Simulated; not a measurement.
# Atoms in ZrGeSe

ZrGeSe, tetragonal, space group P4/nmm (No. 129); a = 3.639 Å and c = 8.167 Å. The picture shows the structure after relaxing cell and atoms with PBEsol with D3(BJ) dispersion.

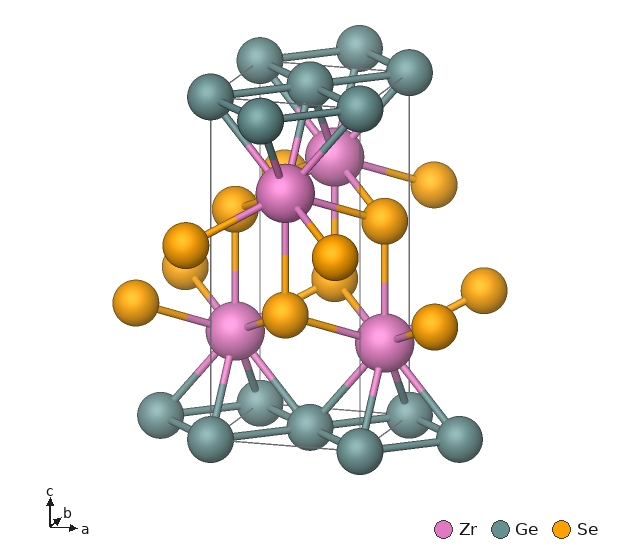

Thin lines mark the conventional cell. Atoms beyond the cell are drawn where they complete the neighbours of those inside.

Each Zr has five Se and four Ge neighbours, eight at 2.75–2.82 Å and one at 2.90 Å. Each Ge is bound to four Ge and four Zr. Each Se is bound to five Zr. Taken together, the bonds run through the whole crystal in three dimensions.

The conventional cell holds 2 formula units in 108.2 Å³, which makes a density of 7.45 g/cm³.

The run (cell relaxation, PBEsol+D3(BJ), ZrGeSe, 6 atoms, k-mesh 8×8×4, cutoff 420 eV) took 21 s on 4 threads of Intel Xeon 6975P-C (Granite Rapids), shared host.
